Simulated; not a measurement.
# CH₅ (doublet): wave-function methods side by side at distance C1–H5 along a hydrogen transfer = 1.311 Å, 6-31G

How much of the correlation energy of CH₅ (doublet) does each wave-function method recover here?

Computed with an electronic-structure code, Gaussian basis. Level: 6-31G, core rule «outside noble gas», up to 1 orbitals frozen.

Plan: UHF; CCSD(T) on ROHF; CCSD(T) on UHF; BCCD(T) on ROHF; CISD; CCSDT(Q) on ROHF; CCSDT(Q) on UHF; CCSDTQ on ROHF; CASSCF and MRCISD+Q, 3 electrons in 3 orbitals; CASSCF and NEVPT2, 3 electrons in 3 orbitals; CASSCF and MRCISD+Q, 9 electrons in 9 orbitals; CASSCF and NEVPT2, 9 electrons in 9 orbitals.

12 further runs of the same task are left out: 1 for a mislabelled method, 1 that didn't finish, 10 set aside as unsound or not needed.

### Step 1. The system

The geometry derives from fragments relaxed apart (PBE0/def2-TZVP) and kept rigid, so it is no stationary point. A hydrogen atom is moved between rigid fragments.

6 atoms, charge 0, spin multiplicity 2.

Atoms are counted from 1 here; the program's logs count them from 0.

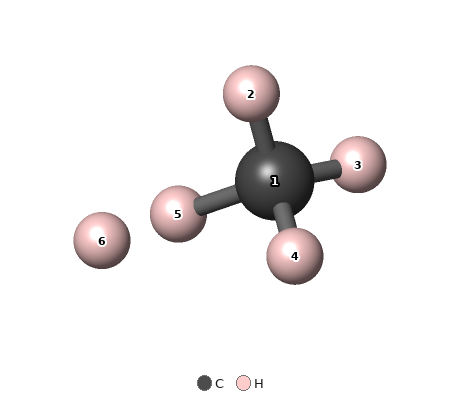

The structure; carbon dark grey, hydrogen pink; atoms are numbered from 1 in the order of the file.

As a file:

```xyz
6
CH5
C    -0.1521    0.0000    0.0000
H    -0.5153    1.0273    0.0000
H    -0.5153   -0.5137    0.8897
H    -0.5153   -0.5137   -0.8897
H     1.1589    0.0000    0.0000
H     2.1999    0.0000    0.0000
```

In the tables R marks a restricted open-shell determinant and U an unrestricted one; 'pair' is the active space of 3 electrons in 3 orbitals; 'valence' is the active space of 9 electrons in 9 orbitals; energies count from the table's Hartree-Fock row.

### Step 2. UHF

Input file in.yaml:

```yaml
crystal:
  periodic: [false, false, false]
  atoms:
    - {symbol: C, position_ang: [-0.152126, 0.000000, 0.000000]}
    - {symbol: H, position_ang: [-0.515332, 1.027301, 0.000000]}
    - {symbol: H, position_ang: [-0.515332, -0.513650, 0.889668]}
    - {symbol: H, position_ang: [-0.515332, -0.513650, -0.889669]}
    - {symbol: H, position_ang: [1.158874, 0.000000, 0.000000]}
    - {symbol: H, position_ang: [2.199874, 0.000000, 0.000000]}
basis:
  gaussian: {orbitals: 6-31G}
magnetization: {spin_polarized: true, initial_magnetization: 1}
hamiltonian: {xc: hf}
output: {orbitals: {seedname: orbitals}}
```

The run is started by

```console
> dft run in.yaml --threads 1 --pin off --events-out ev --progress --plain --max-ram 2393MiB
```

The program printed:

```text
Functional definition: HF
  name "HF"
  cite "Fock, Z. Phys. 61, 126 (1930) doi:10.1007/BF01340294"
  parent pbe
  exchange = exact_x
  correlation = 0
287 factors; integrals over basis functions are off by at most 5.5e-4 eV
mean field evaluation 1: about -1104.9082 eV, gradient 1.1e1 eV
mean field evaluation 2: about -1104.9041 eV, gradient 1.1e1 eV
mean field evaluation 4: about -1105.8207 eV, gradient 1.9e0 eV
mean field evaluation 8: about -1105.8730 eV, gradient 4.2e-3 eV
mean field -1105.87298984 eV, -40.6400827890 hartree, gradient 1.9e-5 eV, S^2 0.786515; 0 other end points of the search recorded, 0 dependent functions left out
reference -1105.87298984 eV, -40.6400827890 hartree; 6, 5 occupied and 13, 14 virtual orbitals, 287 factors
Total energy: -1105.87298984 eV, -40.6400827890 hartree
```

Wall time 0.57 s (1 thread of Arm Neoverse V2, shared host).

From the report: ⟨S²⟩ of the determinant 0.787 (pure doublet: 0.75).

### Step 3. CCSD(T) on ROHF

in.yaml, as its differences from that of step 2:

```diff
@@ -11,4 +11,4 @@
   gaussian: {orbitals: 6-31G}
-magnetization: {spin_polarized: true, initial_magnetization: 1}
-hamiltonian: {xc: hf}
-output: {orbitals: {seedname: orbitals}}
+magnetization: {spin_polarized: false, initial_magnetization: 1}
+correlation: {method: ccsd_t, electrons: outside_noble_gas}
+output: {forces: true}
```

Launched as before.

The program printed, shortened:

```text
Functional definition: HF
  name "HF"
  cite "Fock, Z. Phys. 61, 126 (1930) doi:10.1007/BF01340294"
  parent pbe
[...]
287 factors; integrals over basis functions are off by at most 5.5e-4 eV
[...]
mean field -1105.62545866 eV, -40.6309861858 hartree, gradient 1.4e-6 eV, S^2 0.750000; 1 other end points of the search recorded, 0 dependent functions left out
[...]
1 core orbitals not correlated: weight in the atoms' cores, before any rotation towards them, 1.000 or more for the frozen orbitals, at most 0.000 for the correlated occupied ones
reference -1105.62545866 eV, -40.6309861858 hartree; 5, 4 occupied and 13, 14 virtual orbitals, 287 factors
second order -2.92256526 eV of doubles, -0.10791579 eV of singles
cycle   1  -3.43050262 eV  change   -4.0e-1 eV  update   5.0e-2
[...]
cycle  10  -3.65977315 eV  change   -1.0e-6 eV  update   2.2e-6
perturbative correction -0.05800811 eV, -0.0021317588 hartree
[...]
Total energy: -1109.34323992 eV, -40.7676121271 hartree
Atom 0 at    -0.152126     0.000000     0.000000 Å, force     0.601533     0.000016    -0.000000 eV/Å
Atom 1 at    -0.515332     1.027301     0.000000 Å, force     0.218152     0.491409    -0.000000 eV/Å
Atom 2 at    -0.515332    -0.513650     0.889668 Å, force     0.218146    -0.245713     0.425584 eV/Å
Atom 3 at    -0.515332    -0.513650    -0.889669 Å, force     0.218146    -0.245713    -0.425584 eV/Å
Atom 4 at     1.158874     0.000000     0.000000 Å, force    -1.665016    -0.000000     0.000000 eV/Å
Atom 5 at     2.199874     0.000000     0.000000 Å, force     0.409039     0.000000    -0.000000 eV/Å
Dipole moment:    -0.142772    -0.000000    -0.000000 e Å
```

Wall time 0.42 s (1 thread of Arm Neoverse V2, shared host).

From the report: correlation -3.7178 eV; T1 0.023; largest double amplitude 0.08.

### Step 4. CCSD(T) on UHF

in.yaml, as its differences from that of step 3:

```diff
@@ -11,3 +11,3 @@
   gaussian: {orbitals: 6-31G}
-magnetization: {spin_polarized: false, initial_magnetization: 1}
+magnetization: {spin_polarized: true, initial_magnetization: 1}
 correlation: {method: ccsd_t, electrons: outside_noble_gas}
```

Launched as before.

The program printed, shortened:

```text
Functional definition: HF
  name "HF"
  cite "Fock, Z. Phys. 61, 126 (1930) doi:10.1007/BF01340294"
  parent pbe
[...]
287 factors; integrals over basis functions are off by at most 5.5e-4 eV
[...]
mean field -1105.87298984 eV, -40.6400827890 hartree, gradient 3.4e-6 eV, S^2 0.786515; 1 other end points of the search recorded, 0 dependent functions left out
1 core orbitals not correlated: weight in the atoms' cores, before any rotation towards them, 1.000 or more for the frozen orbitals, at most 0.000 for the correlated occupied ones
reference -1105.87298984 eV, -40.6400827890 hartree; 5, 4 occupied and 13, 14 virtual orbitals, 287 factors
second order -2.76986710 eV of doubles, -0.00000000 eV of singles
cycle   1  -3.17278998 eV  change   -4.0e-1 eV  update   5.0e-2
[...]
cycle  10  -3.41650719 eV  change   -1.2e-6 eV  update   2.3e-6
perturbative correction -0.05293313 eV, -0.0019452568 hartree
[...]
Total energy: -1109.34243017 eV, -40.7675823693 hartree
Atom 0 at    -0.152126     0.000000     0.000000 Å, force     0.606905     0.000017    -0.000000 eV/Å
Atom 1 at    -0.515332     1.027301     0.000000 Å, force     0.218366     0.489717    -0.000000 eV/Å
Atom 2 at    -0.515332    -0.513650     0.889668 Å, force     0.218360    -0.244867     0.424119 eV/Å
Atom 3 at    -0.515332    -0.513650    -0.889669 Å, force     0.218360    -0.244867    -0.424119 eV/Å
Atom 4 at     1.158874     0.000000     0.000000 Å, force    -1.673701    -0.000000     0.000000 eV/Å
Atom 5 at     2.199874     0.000000     0.000000 Å, force     0.411711     0.000000    -0.000000 eV/Å
Dipole moment:    -0.142668    -0.000000    -0.000000 e Å
```

Wall time 0.42 s (1 thread of Arm Neoverse V2, shared host).

From the report: ⟨S²⟩ of the determinant 0.787 (pure doublet: 0.75); correlation -3.4694 eV; T1 0.012; largest double amplitude 0.08.

### Step 5. BCCD(T) on ROHF

in.yaml, as its differences from that of step 4:

```diff
@@ -11,4 +11,3 @@
   gaussian: {orbitals: 6-31G}
-magnetization: {spin_polarized: true, initial_magnetization: 1}
-correlation: {method: ccsd_t, electrons: outside_noble_gas}
-output: {forces: true}
+magnetization: {spin_polarized: false, initial_magnetization: 1}
+correlation: {method: bccd_t, electrons: outside_noble_gas}
```

Launched as before.

The program printed, shortened:

```text
Functional definition: HF
  name "HF"
  cite "Fock, Z. Phys. 61, 126 (1930) doi:10.1007/BF01340294"
  parent pbe
[...]
287 factors; integrals over basis functions are off by at most 5.5e-4 eV
[...]
mean field -1105.62545866 eV, -40.6309861858 hartree, gradient 1.4e-6 eV, S^2 0.750000; 1 other end points of the search recorded, 0 dependent functions left out
[...]
1 core orbitals not correlated: weight in the atoms' cores, before any rotation towards them, 1.000 or more for the frozen orbitals, at most 0.000 for the correlated occupied ones
reference -1105.62545866 eV, -40.6309861858 hartree; 5, 4 occupied and 13, 14 virtual orbitals, 287 factors
second order -2.92256526 eV of doubles, -0.10791579 eV of singles
cycle   1  -3.45126271 eV  change   -4.2e-1 eV  update   5.1e-2
[...]
cycle  10  -3.66028978 eV  change    2.2e-6 eV  update   3.2e-6
perturbative correction -0.05704999 eV, -0.0020965485 hartree
Total energy: -1109.34279842 eV, -40.7675959025 hartree
```

Wall time 0.36 s (1 thread of Arm Neoverse V2, shared host).

From the report: correlation -3.7173 eV; largest double amplitude 0.08.

### Step 6. CISD

in.yaml, as its differences from that of step 5:

```diff
@@ -12,2 +12,2 @@
 magnetization: {spin_polarized: false, initial_magnetization: 1}
-correlation: {method: bccd_t, electrons: outside_noble_gas}
+correlation: {active_space: {ras: {orbitals: [4, 1, 13], electrons: 9, max_holes: 2, max_particles: 2}, fixed_orbitals: true}}
```

The command is unchanged.

The program printed:

```text
Functional definition: HF
  name "HF"
  cite "Fock, Z. Phys. 61, 126 (1930) doi:10.1007/BF01340294"
  parent pbe
  exchange = exact_x
  correlation = 0
287 factors; integrals over basis functions are off by at most 5.5e-4 eV
mean field evaluation 1: about -1104.9072 eV, gradient 1.3e1 eV
mean field evaluation 2: about -1104.9030 eV, gradient 1.3e1 eV
mean field evaluation 4: about -1105.5692 eV, gradient 2.0e0 eV
mean field evaluation 8: about -1105.6254 eV, gradient 3.7e-2 eV
mean field -1105.62545866 eV, -40.6309861858 hartree, gradient 1.4e-6 eV, S^2 0.750000; 0 other end points of the search recorded, 0 dependent functions left out
reference -1105.62545866 eV, -40.6309861858 hartree; 6, 5 occupied and 13, 14 virtual orbitals, 287 factors
state -1109.10939127 eV, -40.7590183477 hartree
Total energy: -1109.10939127 eV, -40.7590183477 hartree
```

Run time: 0.33 s. Hardware: 1 thread of Arm Neoverse V2, shared host.

From the report: 3,916 determinants.

### Step 7. CCSDT(Q) on ROHF

in.yaml, as its differences from that of step 6:

```diff
@@ -12,2 +12,2 @@
 magnetization: {spin_polarized: false, initial_magnetization: 1}
-correlation: {active_space: {ras: {orbitals: [4, 1, 13], electrons: 9, max_holes: 2, max_particles: 2}, fixed_orbitals: true}}
+correlation: {method: ccsdt_q, electrons: outside_noble_gas}
```

Same command.

The program printed, shortened:

```text
Functional definition: HF
  name "HF"
  cite "Fock, Z. Phys. 61, 126 (1930) doi:10.1007/BF01340294"
  parent pbe
[...]
442 factors; integrals over basis functions are off by at most 1.5e-7 eV
[...]
mean field -1105.62552073 eV, -40.6309884671 hartree, gradient 1.4e-6 eV, S^2 0.750000; 1 other end points of the search recorded, 0 dependent functions left out
[...]
1 core orbitals not correlated: weight in the atoms' cores, before any rotation towards them, 1.000 or more for the frozen orbitals, at most 0.000 for the correlated occupied ones
reference -1105.62552073 eV, -40.6309884671 hartree; 5, 4 occupied and 13, 14 virtual orbitals, 442 factors
second order -2.92261206 eV of doubles, -0.10791487 eV of singles
cycle   1  -3.43051649 eV  change   -4.0e-1 eV  update   5.4e-2
[...]
cycle  13  -3.72578736 eV  change    8.0e-7 eV  update   4.3e-7
perturbative correction -0.00288726 eV, -0.0001061048 hartree
Total energy: -1109.35419535 eV, -40.7680147320 hartree
```

It took 2.4 s on 1 thread of Arm Neoverse V2, shared host.

From the report: correlation -3.7287 eV; T1 0.024; largest double amplitude 0.08.

### Step 8. CCSDT(Q) on UHF

in.yaml, as its differences from that of step 7:

```diff
@@ -11,3 +11,3 @@
   gaussian: {orbitals: 6-31G}
-magnetization: {spin_polarized: false, initial_magnetization: 1}
+magnetization: {spin_polarized: true, initial_magnetization: 1}
 correlation: {method: ccsdt_q, electrons: outside_noble_gas}
```

Launched as before.

The program printed, shortened:

```text
Functional definition: HF
  name "HF"
  cite "Fock, Z. Phys. 61, 126 (1930) doi:10.1007/BF01340294"
  parent pbe
[...]
442 factors; integrals over basis functions are off by at most 1.5e-7 eV
[...]
mean field -1105.87304847 eV, -40.6400849438 hartree, gradient 3.5e-6 eV, S^2 0.786515; 1 other end points of the search recorded, 0 dependent functions left out
1 core orbitals not correlated: weight in the atoms' cores, before any rotation towards them, 1.000 or more for the frozen orbitals, at most 0.000 for the correlated occupied ones
reference -1105.87304847 eV, -40.6400849438 hartree; 5, 4 occupied and 13, 14 virtual orbitals, 442 factors
second order -2.76991410 eV of doubles, -0.00000000 eV of singles
cycle   1  -3.17280698 eV  change   -4.0e-1 eV  update   5.3e-2
[...]
cycle  13  -3.47855059 eV  change    8.2e-7 eV  update   2.9e-7
perturbative correction -0.00271539 eV, -0.0000997886 hartree
Total energy: -1109.35431445 eV, -40.7680191088 hartree
```

Wall time 2 s (1 thread of Arm Neoverse V2, shared host).

From the report: ⟨S²⟩ of the determinant 0.787 (pure doublet: 0.75); correlation -3.4813 eV; T1 0.012; largest double amplitude 0.08.

(Part 1 of 2 ends here.)
